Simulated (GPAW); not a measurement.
# Band structure of TiAl₃

TiAl₃ in the tetragonal space group I4/mmm, with a = 3.822 Å and c = 8.561 Å. The plot shows bands calculated in GPAW with the PBEsol functional (a plane-wave cutoff of 420 eV and 14 × 14 × 14 k-points). Dots are the computed points. Zero is the Fermi level.

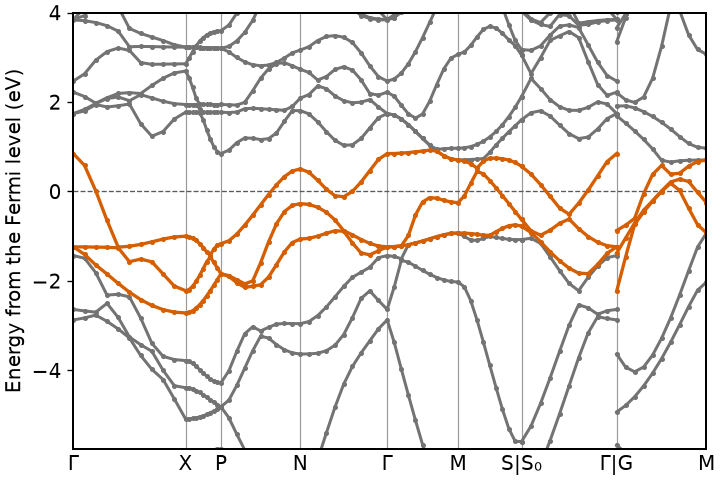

Three bands cross the Fermi level on these lines, so there is no gap. The lowest of them runs from −2.72 eV at X to 0.18 eV between M and G (about 40 % of the way from M). Another, higher up, runs from −2.22 eV at X to 0.45 eV between M and S (about 30 % of the way from M). The run says nothing on whether this crystal structure is the stable one.

The run (GPAW, SCF and bands, PBEsol, TiAl3, 4 atoms, k-mesh 14×14×14, cutoff 420 eV, dense mesh 18×18×18) took 5 min on 2 MPI ranks of Arm Neoverse N1, shared host.
